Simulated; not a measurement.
# KPF₆: projected density of states

KPF₆, trigonal, space group R3̄ (No. 148), a = 7.119 Å and c = 6.983 Å. Computed with r²SCAN (a plane-wave cutoff of 500 eV and 6 × 6 × 6 k-points); the density of states was taken on 10 × 10 × 10 k-points. Zero is the top of the valence band. Bands go on below the plot.

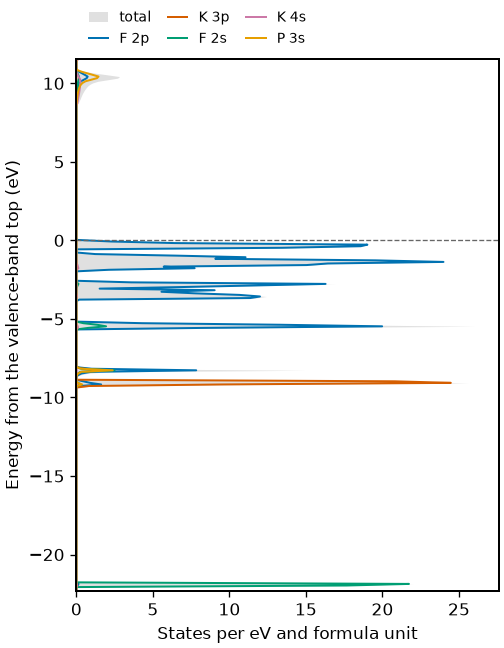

The uppermost 1 eV of the filled states is F 2p alone. A gap of 8.6 eV follows; the lowest empty states (up to 1.5 eV above the edge) are a mix of K 4s (37 %), P 3s (29 %) and F 2p (16 %). The highest peak of filled states in the plot, at about −5.5 eV, is mostly F 2p (77 %) with P 3p (13 %). The filled states in the plot form five groups, at least 0.8 eV from each other: 18 electrons per formula unit between −1.9 and 0.0 eV (F 2p leads), 10 electrons per formula unit between −3.8 and −2.7 eV (F 2p leads), 6 electrons per formula unit between −5.6 and −5.3 eV (F 2p leads), 8 electrons per formula unit between −9.3 and −8.2 eV (K 3p leads) and 4 electrons per formula unit between −22.0 and −21.9 eV (F 2s leads).

r²SCAN as a rule gives too small a gap. The structure is taken as given: this run doesn't tell whether it is the form that the compound takes at room conditions.

Cost of the run (SCF, bands and DOS, r2SCAN, KPF6, 8 atoms, k-mesh 6×6×6, cutoff 500 eV, dense mesh 10×10×10): 59 s of wall time on 2 threads of Arm Neoverse V2, shared host.
